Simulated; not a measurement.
# WHO (sextet): PBE, r2SCAN, PBE0, B3LYP, CAM-B3LYP over vertical spin and charge gaps and displaced geometries, def2-SVP

How well do these functionals follow the top wave-function level for WHO (sextet) over vertical spin and charge gaps and displaced geometries?

Program: an electronic-structure code, Gaussian basis. Level of theory: def2-SVP, all electrons in the functionals. These are calculated values, not measurements.

Plan: PBE, r2SCAN, PBE0, B3LYP, CAM-B3LYP, at charge 0, sextet; charge 0, quartet; charge 0, octet; charge 1, quintet; charge 1, septet; displaced geometry v1; displaced geometry v2 (not every functional at every point).

22 further runs of the same task are left out: 4 for a known fault of the program, 6 that didn't finish, 12 set aside as unsound or not needed. Runs told in other sessions of the task aren't counted.

## (1) What is computed

The geometry is a PBE0/def2-TZVP stationary point (not a proven minimum). No spin-orbit coupling is included. Elements past krypton take def2 core potentials.

3 atoms, charge 0, spin multiplicity 6.

Atoms are counted from 1 here; the program's logs count them from 0.

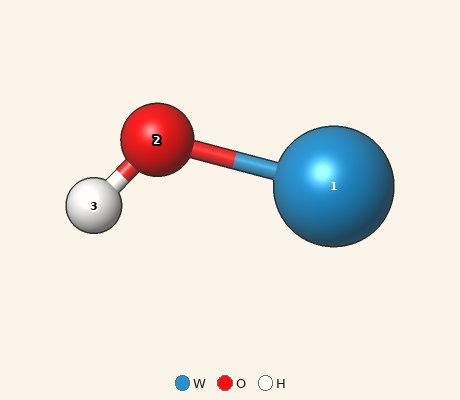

The geometry (tungsten blue, oxygen red, hydrogen white); atoms are numbered from 1 in the order of the file.

No dispersion term is added. B3LYP takes the VWN-RPA correlation.

The geometry shown and the zero of energy belong to the point charge 0, sextet. The yardstick, UCCSD(T), and other wave-function levels (R restricted, U unrestricted, valence and pair active spaces) come from earlier runs.

## (2) PBE, charge 0, sextet

in.yaml

```yaml
crystal:
  periodic: [false, false, false]
  atoms:
    - {symbol: W, position_ang: [0.000000, 0.005553, 0.165001]}
    - {symbol: O, position_ang: [0.000000, -0.108057, -1.752846]}
    - {symbol: H, position_ang: [0.000000, 0.702391, -2.271247]}
basis:
  gaussian: {orbitals: def2-SVP}
magnetization: {spin_polarized: true, initial_magnetization: 5}
hamiltonian: {xc: {name: PBE}}
output: {orbitals: {seedname: orbitals}}
```

Launch:

```
> dft run in.yaml --threads 1 --pin off --events-out ev --progress --plain --max-ram 2393MiB
```

The log of the run (excerpt; [...] marks lines left out):

```text
Functional definition: PBE
  name "PBE"
  cite "Perdew, Burke & Ernzerhof, Phys. Rev. Lett. 77, 3865 (1996) doi:10.1103/PhysRevLett.77.3865"
  parent pbe
[...]
508 factors; their error is unknown
[...]
mean field -3883.20111923 eV, -142.7050090036 hartree, gradient 3.2e-5 eV, S^2 8.757667; 3 other end points of the search recorded, 0 dependent functions left out
reference -3883.20115874 eV, -142.7050104555 hartree; 14, 9 occupied and 37, 42 virtual orbitals, 508 factors
Total energy: -3883.20115874 eV, -142.7050104555 hartree
```

Run time: 3.2 s. Hardware: 1 thread of Arm Neoverse V2, shared host.

From the report: ⟨S²⟩ of the determinant 8.758 (pure sextet: 8.75).

## (3) PBE, charge 0, quartet

Changes to in.yaml since step 2:

```diff
@@ -8,3 +8,3 @@
   gaussian: {orbitals: def2-SVP}
-magnetization: {spin_polarized: true, initial_magnetization: 5}
+magnetization: {spin_polarized: true, initial_magnetization: 3}
 hamiltonian: {xc: {name: PBE}}
```

The command is unchanged.

The log of the run (excerpt; [...] marks lines left out):

```text
Functional definition: PBE
  name "PBE"
  cite "Perdew, Burke & Ernzerhof, Phys. Rev. Lett. 77, 3865 (1996) doi:10.1103/PhysRevLett.77.3865"
  parent pbe
[...]
508 factors; their error is unknown
[...]
mean field -3883.01193424 eV, -142.6980565835 hartree, gradient 3.6e-6 eV, S^2 3.796657; 10 other end points of the search recorded, 0 dependent functions left out
reference -3883.01196770 eV, -142.6980578129 hartree; 13, 10 occupied and 38, 41 virtual orbitals, 508 factors
Total energy: -3883.01196770 eV, -142.6980578129 hartree
```

Run time: 17 s. Hardware: 1 thread of Arm Neoverse V2, shared host.

From the report: ⟨S²⟩ of the determinant 3.797 (pure quartet: 3.75).

From charge 0, sextet: +18.3 kJ/mol.

## (4) PBE, charge 0, octet

Changes to in.yaml since step 3:

```diff
@@ -8,3 +8,3 @@
   gaussian: {orbitals: def2-SVP}
-magnetization: {spin_polarized: true, initial_magnetization: 3}
+magnetization: {spin_polarized: true, initial_magnetization: 7}
 hamiltonian: {xc: {name: PBE}}
```

Same command.

The log of the run (excerpt; [...] marks lines left out):

```text
Functional definition: PBE
  name "PBE"
  cite "Perdew, Burke & Ernzerhof, Phys. Rev. Lett. 77, 3865 (1996) doi:10.1103/PhysRevLett.77.3865"
  parent pbe
[...]
508 factors; their error is unknown
[...]
mean field -3876.83363730 eV, -142.4710083585 hartree, gradient 1.4e-5 eV, S^2 15.752035; 12 other end points of the search recorded, 0 dependent functions left out
reference -3876.83368125 eV, -142.4710099736 hartree; 15, 8 occupied and 36, 43 virtual orbitals, 508 factors
Total energy: -3876.83368125 eV, -142.4710099736 hartree
```

Wall time 9.5 s (1 thread of Arm Neoverse V2, shared host).

From the report: ⟨S²⟩ of the determinant 15.752 (pure octet: 15.75).

From charge 0, sextet: +614.4 kJ/mol.

## (5) PBE, charge 1, quintet

Changes to in.yaml since step 4:

```diff
@@ -8,3 +8,4 @@
   gaussian: {orbitals: def2-SVP}
-magnetization: {spin_polarized: true, initial_magnetization: 7}
+total_charge: 1
+magnetization: {spin_polarized: true, initial_magnetization: 4}
 hamiltonian: {xc: {name: PBE}}
```

Launched as before.

The log of the run (excerpt; [...] marks lines left out):

```text
Functional definition: PBE
  name "PBE"
  cite "Perdew, Burke & Ernzerhof, Phys. Rev. Lett. 77, 3865 (1996) doi:10.1103/PhysRevLett.77.3865"
  parent pbe
[...]
508 factors; their error is unknown
[...]
mean field -3876.01652708 eV, -142.4409801119 hartree, gradient 1.8e-6 eV, S^2 6.036334; 9 other end points of the search recorded, 0 dependent functions left out
reference -3876.01657060 eV, -142.4409817110 hartree; 13, 9 occupied and 38, 42 virtual orbitals, 508 factors
Total energy: -3876.01657060 eV, -142.4409817110 hartree
```

Wall time 8.5 s (1 thread of Arm Neoverse V2, shared host).

From the report: ⟨S²⟩ of the determinant 6.036 (pure quintet: 6.00).

From charge 0, sextet: +693.2 kJ/mol.

## (6) PBE, charge 1, septet

Changes to in.yaml since step 5:

```diff
@@ -9,3 +9,3 @@
 total_charge: 1
-magnetization: {spin_polarized: true, initial_magnetization: 4}
+magnetization: {spin_polarized: true, initial_magnetization: 6}
 hamiltonian: {xc: {name: PBE}}
```

The command is unchanged.

The log of the run (excerpt; [...] marks lines left out):

```text
Functional definition: PBE
  name "PBE"
  cite "Perdew, Burke & Ernzerhof, Phys. Rev. Lett. 77, 3865 (1996) doi:10.1103/PhysRevLett.77.3865"
  parent pbe
[...]
508 factors; their error is unknown
[...]
mean field -3871.80034472 eV, -142.2860382679 hartree, gradient 3.0e-5 eV, S^2 12.002677; 4 other end points of the search recorded, 0 dependent functions left out
reference -3871.80039246 eV, -142.2860400225 hartree; 14, 8 occupied and 37, 43 virtual orbitals, 508 factors
Total energy: -3871.80039246 eV, -142.2860400225 hartree
```

Wall time 4 s (1 thread of Arm Neoverse V2, shared host).

From the report: ⟨S²⟩ of the determinant 12.003 (pure septet: 12.00).

From charge 0, sextet: +1100.0 kJ/mol.

## (7) PBE, displaced geometry v1

in.yaml

```yaml
crystal:
  periodic: [false, false, false]
  atoms:
    - {symbol: W, position_ang: [-0.000170, 0.006622, 0.166159]}
    - {symbol: O, position_ang: [-0.001003, -0.123130, -1.762841]}
    - {symbol: H, position_ang: [0.046961, 0.746628, -2.323855]}
basis:
  gaussian: {orbitals: def2-SVP}
magnetization: {spin_polarized: true, initial_magnetization: 5}
hamiltonian: {xc: {name: PBE}}
output: {orbitals: {seedname: orbitals}}
```

Same command.

The log of the run (excerpt; [...] marks lines left out):

```text
Functional definition: PBE
  name "PBE"
  cite "Perdew, Burke & Ernzerhof, Phys. Rev. Lett. 77, 3865 (1996) doi:10.1103/PhysRevLett.77.3865"
  parent pbe
[...]
508 factors; their error is unknown
[...]
mean field -3883.14409773 eV, -142.7029135019 hartree, gradient 9.5e-6 eV, S^2 8.758244; 3 other end points of the search recorded, 0 dependent functions left out
reference -3883.14413704 eV, -142.7029149467 hartree; 14, 9 occupied and 37, 42 virtual orbitals, 508 factors
Total energy: -3883.14413704 eV, -142.7029149467 hartree
```

It took 3.4 s on 1 thread of Arm Neoverse V2, shared host.

From the report: ⟨S²⟩ of the determinant 8.758 (pure sextet: 8.75).

From charge 0, sextet: +5.5 kJ/mol.

## (8) PBE, displaced geometry v2

in.yaml

```yaml
crystal:
  periodic: [false, false, false]
  atoms:
    - {symbol: W, position_ang: [0.013577, 0.005007, 0.164060]}
    - {symbol: O, position_ang: [-0.151297, -0.100230, -1.742193]}
    - {symbol: H, position_ang: [-0.074677, 0.677795, -2.268774]}
basis:
  gaussian: {orbitals: def2-SVP}
magnetization: {spin_polarized: true, initial_magnetization: 5}
hamiltonian: {xc: {name: PBE}}
output: {orbitals: {seedname: orbitals}}
```

Same command.

The log of the run (excerpt; [...] marks lines left out):

```text
Functional definition: PBE
  name "PBE"
  cite "Perdew, Burke & Ernzerhof, Phys. Rev. Lett. 77, 3865 (1996) doi:10.1103/PhysRevLett.77.3865"
  parent pbe
[...]
508 factors; their error is unknown
[...]
mean field -3883.17183212 eV, -142.7039327220 hartree, gradient 2.9e-5 eV, S^2 8.757477; 5 other end points of the search recorded, 0 dependent functions left out
reference -3883.17187165 eV, -142.7039341749 hartree; 14, 9 occupied and 37, 42 virtual orbitals, 508 factors
Total energy: -3883.17187165 eV, -142.7039341749 hartree
```

Wall time 3.6 s (1 thread of Arm Neoverse V2, shared host).

From the report: ⟨S²⟩ of the determinant 8.757 (pure sextet: 8.75).

From charge 0, sextet: +2.8 kJ/mol.

## (9) r2SCAN, charge 0, sextet

in.yaml

```yaml
crystal:
  periodic: [false, false, false]
  atoms:
    - {symbol: W, position_ang: [0.000000, 0.005553, 0.165001]}
    - {symbol: O, position_ang: [0.000000, -0.108057, -1.752846]}
    - {symbol: H, position_ang: [0.000000, 0.702391, -2.271247]}
basis:
  gaussian: {orbitals: def2-SVP}
magnetization: {spin_polarized: true, initial_magnetization: 5}
hamiltonian: {xc: {name: r2SCAN}}
```

Launched as before.

The log of the run (excerpt; [...] marks lines left out):

```text
Functional definition: r2SCAN
  name "r2SCAN"
  cite "Furness, Kaplan, Ning, Perdew & Sun, J. Phys. Chem. Lett. 11, 8208 (2020) doi:10.1021/acs.jpclett.0c02405"
  cite "Furness, Kaplan, Ning, Perdew & Sun, J. Phys. Chem. Lett. 11, 9248 (2020) doi:10.1021/acs.jpclett.0c03077"
  parent r2scan
[...]
508 factors; their error is unknown
[...]
mean field -3884.56694713 eV, -142.7552022529 hartree, gradient 3.0e-5 eV, S^2 8.761382; 5 other end points of the search recorded, 0 dependent functions left out
reference -3884.56697581 eV, -142.7552033070 hartree; 14, 9 occupied and 37, 42 virtual orbitals, 508 factors
Total energy: -3884.56697581 eV, -142.7552033070 hartree
```

Wall time 8.5 s (1 thread of Arm Neoverse V2, shared host).

From the report: ⟨S²⟩ of the determinant 8.761 (pure sextet: 8.75).

## (10) r2SCAN, charge 0, quartet

Changes to in.yaml since step 9:

```diff
@@ -8,3 +8,4 @@
   gaussian: {orbitals: def2-SVP}
-magnetization: {spin_polarized: true, initial_magnetization: 5}
+magnetization: {spin_polarized: true, initial_magnetization: 3}
 hamiltonian: {xc: {name: r2SCAN}}
+output: {forces: true}
```

Same command.

The log of the run:

```text
Functional definition: r2SCAN
  name "r2SCAN"
  cite "Furness, Kaplan, Ning, Perdew & Sun, J. Phys. Chem. Lett. 11, 8208 (2020) doi:10.1021/acs.jpclett.0c02405"
  cite "Furness, Kaplan, Ning, Perdew & Sun, J. Phys. Chem. Lett. 11, 9248 (2020) doi:10.1021/acs.jpclett.0c03077"
  parent r2scan
  parameter k0 = 0.174
  parameter k1 = 0.065
  parameter a1 = 4.9479
  exchange = r2scan_x(k0 = k0, k1 = k1, a1 = a1)
  correlation = r2scan_c
508 factors; their error is unknown
mean field evaluation 1: about -3879.0148 eV, gradient 3.5e1 eV
mean field evaluation 2: about -3788.4005 eV, gradient 1.4e2 eV
mean field evaluation 4: about -3883.5041 eV, gradient 8.8e0 eV
mean field evaluation 8: about -3884.0009 eV, gradient 8.2e-2 eV
mean field evaluation 16: about -3883.9735 eV, gradient 4.0e-4 eV
mean field evaluation 32: about -3884.0427 eV, gradient 3.8e-5 eV
mean field evaluation 64: about -3883.1715 eV, gradient 4.0e-4 eV
mean field evaluation 96: about -3883.8431 eV, gradient 3.3e-1 eV
mean field evaluation 128: about -3884.0316 eV, gradient 3.3e-1 eV
mean field -3884.04271844 eV, -142.7359372040 hartree, gradient 6.3e-6 eV, S^2 4.254818; 18 other end points of the search recorded, 0 dependent functions left out
the calculation of the forces begins
reference -3884.04273909 eV, -142.7359379629 hartree; 13, 10 occupied and 38, 41 virtual orbitals, 508 factors
Total energy: -3884.04273909 eV, -142.7359379629 hartree
Atom 0 at     0.000000     0.005553     0.165001 Å, force     0.000000    -0.014090    -1.340159 eV/Å
Atom 1 at     0.000000    -0.108057    -1.752846 Å, force     0.000001    -0.510848     1.521409 eV/Å
Atom 2 at     0.000000     0.702391    -2.271247 Å, force    -0.000001     0.524938    -0.181250 eV/Å
Dipole moment:     0.082246     0.231000     0.074650 e Å
```

It took 46 s on 1 thread of Arm Neoverse V2, shared host.

From the report: ⟨S²⟩ of the determinant 4.255 (pure quartet: 3.75). The determinant of r2SCAN (⟨S²⟩ 4.25) is far from a pure spin state, so its energy mixes those of several spin states; that is harmless only where they are near-degenerate.

From charge 0, sextet: +50.6 kJ/mol.

## (11) r2SCAN, charge 0, octet

Changes to in.yaml since step 10:

```diff
@@ -8,4 +8,3 @@
   gaussian: {orbitals: def2-SVP}
-magnetization: {spin_polarized: true, initial_magnetization: 3}
+magnetization: {spin_polarized: true, initial_magnetization: 7}
 hamiltonian: {xc: {name: r2SCAN}}
-output: {forces: true}
```

The command is unchanged.

The log of the run (excerpt; [...] marks lines left out):

```text
Functional definition: r2SCAN
  name "r2SCAN"
  cite "Furness, Kaplan, Ning, Perdew & Sun, J. Phys. Chem. Lett. 11, 8208 (2020) doi:10.1021/acs.jpclett.0c02405"
  cite "Furness, Kaplan, Ning, Perdew & Sun, J. Phys. Chem. Lett. 11, 9248 (2020) doi:10.1021/acs.jpclett.0c03077"
  parent r2scan
[...]
508 factors; their error is unknown
[...]
mean field -3878.51834506 eV, -142.5329202269 hartree, gradient 1.2e-5 eV, S^2 15.754305; 6 other end points of the search recorded, 0 dependent functions left out
reference -3878.51836705 eV, -142.5329210348 hartree; 15, 8 occupied and 36, 43 virtual orbitals, 508 factors
Total energy: -3878.51836705 eV, -142.5329210348 hartree
```

It took 17 s on 1 thread of Arm Neoverse V2, shared host.

From the report: ⟨S²⟩ of the determinant 15.754 (pure octet: 15.75).

From charge 0, sextet: +583.6 kJ/mol.

## (12) r2SCAN, charge 1, quintet

Changes to in.yaml since step 11:

```diff
@@ -8,3 +8,4 @@
   gaussian: {orbitals: def2-SVP}
-magnetization: {spin_polarized: true, initial_magnetization: 7}
+total_charge: 1
+magnetization: {spin_polarized: true, initial_magnetization: 4}
 hamiltonian: {xc: {name: r2SCAN}}
```

The command is unchanged.

The log of the run (excerpt; [...] marks lines left out):

```text
Functional definition: r2SCAN
  name "r2SCAN"
  cite "Furness, Kaplan, Ning, Perdew & Sun, J. Phys. Chem. Lett. 11, 8208 (2020) doi:10.1021/acs.jpclett.0c02405"
  cite "Furness, Kaplan, Ning, Perdew & Sun, J. Phys. Chem. Lett. 11, 9248 (2020) doi:10.1021/acs.jpclett.0c03077"
  parent r2scan
[...]
508 factors; their error is unknown
[...]
mean field -3877.27664683 eV, -142.4872886585 hartree, gradient 6.8e-6 eV, S^2 6.053736; 8 other end points of the search recorded, 0 dependent functions left out
reference -3877.27667166 eV, -142.4872895712 hartree; 13, 9 occupied and 38, 42 virtual orbitals, 508 factors
Total energy: -3877.27667166 eV, -142.4872895712 hartree
```

It took 16 s on 1 thread of Arm Neoverse V2, shared host.

From the report: ⟨S²⟩ of the determinant 6.054 (pure quintet: 6.00).

From charge 0, sextet: +703.4 kJ/mol.

## (13) r2SCAN, charge 1, septet

Changes to in.yaml since step 12:

```diff
@@ -9,3 +9,4 @@
 total_charge: 1
-magnetization: {spin_polarized: true, initial_magnetization: 4}
+magnetization: {spin_polarized: true, initial_magnetization: 6}
 hamiltonian: {xc: {name: r2SCAN}}
+output: {forces: true}
```

Launched as before.

The log of the run:

```text
Functional definition: r2SCAN
  name "r2SCAN"
  cite "Furness, Kaplan, Ning, Perdew & Sun, J. Phys. Chem. Lett. 11, 8208 (2020) doi:10.1021/acs.jpclett.0c02405"
  cite "Furness, Kaplan, Ning, Perdew & Sun, J. Phys. Chem. Lett. 11, 9248 (2020) doi:10.1021/acs.jpclett.0c03077"
  parent r2scan
  parameter k0 = 0.174
  parameter k1 = 0.065
  parameter a1 = 4.9479
  exchange = r2scan_x(k0 = k0, k1 = k1, a1 = a1)
  correlation = r2scan_c
508 factors; their error is unknown
mean field evaluation 1: about -3866.7761 eV, gradient 3.9e1 eV
mean field evaluation 2: about -3862.0384 eV, gradient 5.4e1 eV
mean field evaluation 4: about -3873.4981 eV, gradient 2.1e0 eV
mean field evaluation 8: about -3873.5295 eV, gradient 2.0e-2 eV
mean field evaluation 16: about -3873.5013 eV, gradient 5.0e-5 eV
mean field -3873.50132305 eV, -142.3485480685 hartree, gradient 9.9e-6 eV, S^2 12.005130; 1 other end points of the search recorded, 0 dependent functions left out
the calculation of the forces begins
reference -3873.50134411 eV, -142.3485488426 hartree; 14, 8 occupied and 37, 43 virtual orbitals, 508 factors
Total energy: -3873.50134411 eV, -142.3485488426 hartree
Atom 0 at     0.000000     0.005553     0.165001 Å, force    -0.000000     0.185559     6.019374 eV/Å
Atom 1 at     0.000000    -0.108057    -1.752846 Å, force     0.000000    -1.460746    -4.799004 eV/Å
Atom 2 at     0.000000     0.702391    -2.271247 Å, force     0.000000     1.275187    -1.220369 eV/Å
Dipole moment:    -0.000000     0.281151    -0.520753 e Å
```

It took 5.5 s on 1 thread of Arm Neoverse V2, shared host.

From the report: ⟨S²⟩ of the determinant 12.005 (pure septet: 12.00).

From charge 0, sextet: +1067.7 kJ/mol.

## (14) r2SCAN, displaced geometry v1

in.yaml

```yaml
crystal:
  periodic: [false, false, false]
  atoms:
    - {symbol: W, position_ang: [-0.000170, 0.006622, 0.166159]}
    - {symbol: O, position_ang: [-0.001003, -0.123130, -1.762841]}
    - {symbol: H, position_ang: [0.046961, 0.746628, -2.323855]}
basis:
  gaussian: {orbitals: def2-SVP}
magnetization: {spin_polarized: true, initial_magnetization: 5}
hamiltonian: {xc: {name: r2SCAN}}
```

The command is unchanged.

The log of the run (excerpt; [...] marks lines left out):

```text
Functional definition: r2SCAN
  name "r2SCAN"
  cite "Furness, Kaplan, Ning, Perdew & Sun, J. Phys. Chem. Lett. 11, 8208 (2020) doi:10.1021/acs.jpclett.0c02405"
  cite "Furness, Kaplan, Ning, Perdew & Sun, J. Phys. Chem. Lett. 11, 9248 (2020) doi:10.1021/acs.jpclett.0c03077"
  parent r2scan
[...]
508 factors; their error is unknown
[...]
mean field -3884.47510925 eV, -142.7518272733 hartree, gradient 5.7e-5 eV, S^2 8.762219; 5 other end points of the search recorded, 0 dependent functions left out
reference -3884.47513787 eV, -142.7518283248 hartree; 14, 9 occupied and 37, 42 virtual orbitals, 508 factors
Total energy: -3884.47513787 eV, -142.7518283248 hartree
```

Run time: 8.5 s. Hardware: 1 thread of Arm Neoverse V2, shared host.

From the report: ⟨S²⟩ of the determinant 8.762 (pure sextet: 8.75).

From charge 0, sextet: +8.9 kJ/mol.

(Part 1 of 3 ends here.)
